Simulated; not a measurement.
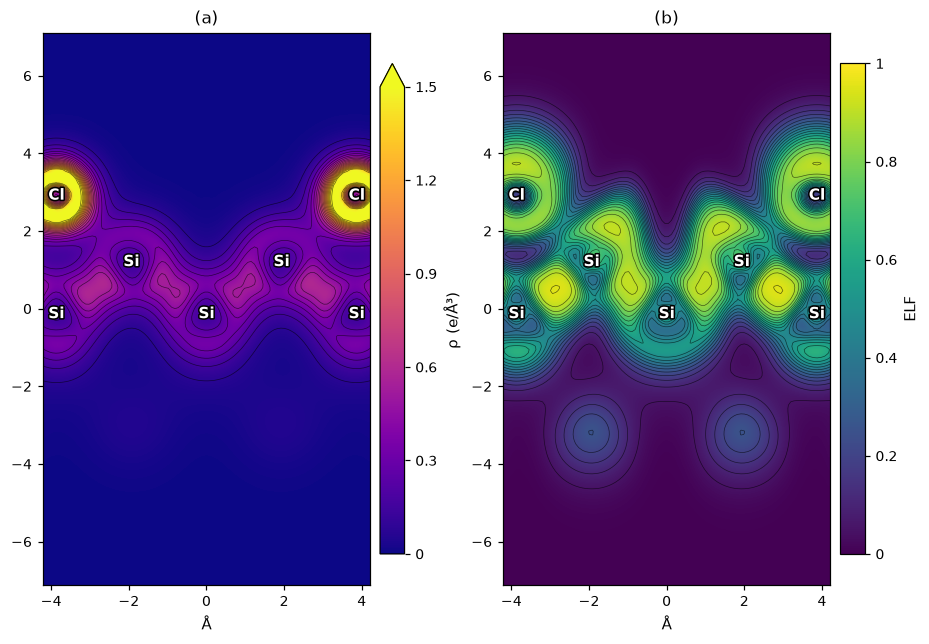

Si16Cl (slab). (a) valence pseudo-density; (b) ELF on the (100) plane of the calculation cell, a cut from vacuum to vacuum.

A point of a scan over the structure, not its minimum; not relaxed (largest force 1.0 eV/Å); the SCF solution may not be the lowest one; PAW files of the earlier set (soft_1); the program warned that a starting moment wasn't kept; spin-polarised, but the moments vanished.

Computed with an electronic-structure code, DFT PBE, scalar-relativistic, plane waves, PAW.

Core electrons are frozen (PAW), and the valence fields are smoothed inside the atomic spheres.

**Describe what can be read from this map.**

- The plane passes through Si and Cl nuclei.
- Si–Si (2.35 Å): ρ is about 0.53 e/Å³ halfway; the ELF peaks at about 0.90 between the atoms.
- Si–Cl (2.58 Å): ρ at the midpoint is about 0.34 e/Å³; the ELF peaks at about 0.85 in the valence shell of Cl, 0.8 Å from its nucleus, and drops to about 0.45 between the two atoms.
- The density dies away to nearly zero in the vacuum.

Cost: the PBE relaxation behind this (17 atoms in its input) took 10 min (wall time) on 4 threads of Arm Neoverse N1, with a peak memory of 2.2 GiB. Command: `dft run input.yaml --threads 4 --pin off --max-ram 12288MiB --backend cpu --events-out ev --progress --plain --runs-dir out`. The host was shared, and the program was a development build.
